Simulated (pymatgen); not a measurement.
# X-ray and neutron powder patterns of Cs₂AgF₄

Cs₂AgF₄ (space group Cmce, No. 64); a = 14.291 Å, b = 6.435 Å and c = 6.434 Å (computed by DFT). Both patterns were computed from this one structure by kinematic theory, for X-rays of 0.5363 Å and neutrons of 1 Å (nuclear scattering alone). The axis Q = 4π sin θ/λ doesn’t depend on the wavelength, so lines of the same planes stand at the same place.

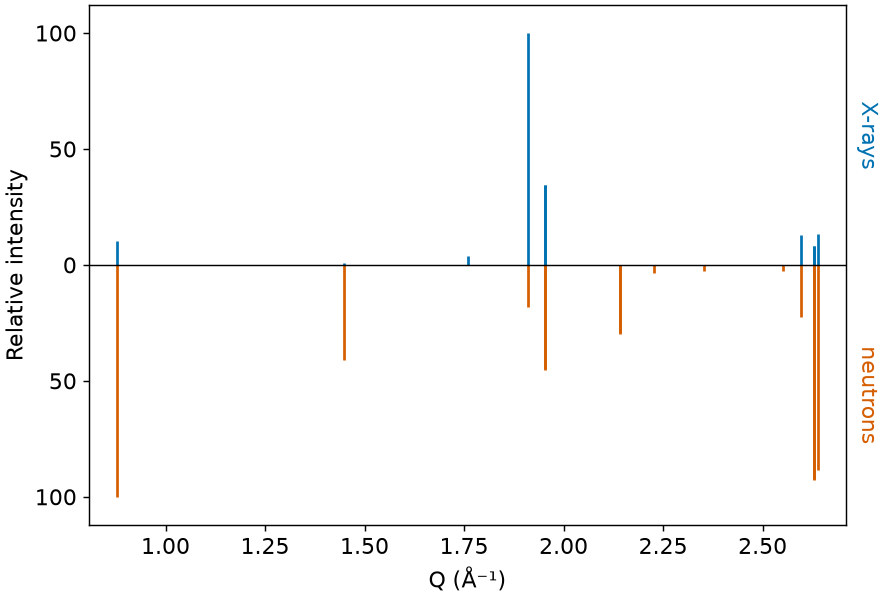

In the range that both cover, (311) (d = 3.290 Å) is the strongest line with X-rays and (200) (d = 7.145 Å) with neutrons. (200) goes from 11 % with X-rays to 100 % with neutrons. (311) goes from 100 % with X-rays to 18 % with neutrons. X-rays scatter from electrons, so Cs with 55 of them outweighs F with 9, and the atoms' scattering falls off towards high Q. Neutrons scatter from nuclei, without such a fall-off, and with scattering lengths that have nothing to do with the number of electrons: 5.4 fm for Cs, 5.9 fm for Ag and 5.7 fm for F. The X-ray pattern was computed with B factors of 0.3 to 0.5 Å², the neutron pattern with B factors of 0.7 to 1.3 Å². Both patterns are scaled to their strongest line in the range shown; lines under about 2 % are missing. The run says nothing on whether this crystal structure is the stable one.

Measured cost of the runs behind these results (pymatgen, Cs2AgF4), all on 1 thread of Arm Neoverse V1, shared host:

| run | wall time |
| --- | --- |
| X-ray powder pattern | 1.4 s |
| neutron powder pattern | 1.4 s |
